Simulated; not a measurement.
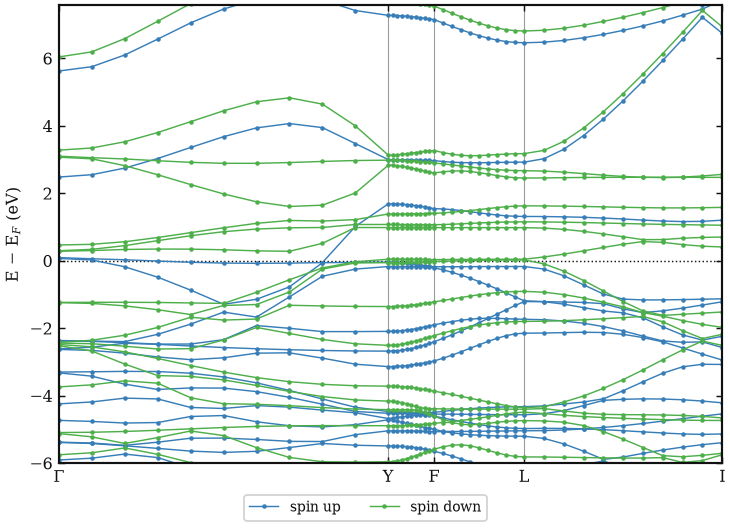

Band structure. Energies are counted from the Fermi level.

System: FePtO$_{2}$, space group C2/m (No. 12), close to R-3m, 4 atoms in the primitive cell.

Space group C2/m (No. 12). a = 5.191 Å, b = 2.992 Å, c = 6.412 Å, α = 90.00°, β = 105.73°, γ = 90.00°
| atom | site | symmetry | x | y | z |
| --- | --- | --- | --- | --- | --- |
| Pt | 2a | 2/m | 0.0000 | 0.0000 | 0.0000 |
| Fe | 2d | 2/m | 0.0000 | 0.5000 | 0.5000 |
| O | 4i | m | 0.8892 | 0.0000 | 0.6710 |

Level of theory: r2SCAN, all-electron LAPW, collinear spin, ferromagnetic start, no spin-orbit coupling, 10×10×5 k mesh, Fermi-Dirac smearing of 0.05 eV.

Does this material conduct, going by its bands?

A metal: bands cross the Fermi level along this path.

The run ends ferromagnetic, with 5.02 μB a cell. A cell with one magnetic atom can't hold antiferromagnetic order, which such compounds often take. Semilocal functionals often make such compounds metallic where correlation or magnetic order opens a gap, which also shifts bond lengths. Spin-orbit coupling is left out, which matters for Pt. The cell is at −7 GPa in this functional. The cell comes from a database of computed structures, and whether it is the stable form of this composition wasn't checked. Bands are joined in order of energy, so crossings between the computed points show as kinks or gaps. In reduced coordinates of the cell that was run, Y is (−0.5, −0.5, 0), F is (−0.52, −0.52, 0.178), L is (−0.5, −0.5, 0.5) and I is (−0.68, −0.32, 0.5).

The r2SCAN band structure behind this (4 atoms in its input) took 1.9 min (wall time) on 4 threads of Arm Neoverse V2, with a peak memory of 2 GiB. The command was `dft run input.yaml --threads 4 --pin off --max-ram 12288MiB --backend cpu --events-out ev --progress --plain --runs-dir out`. The host was shared, and the program was a development build.
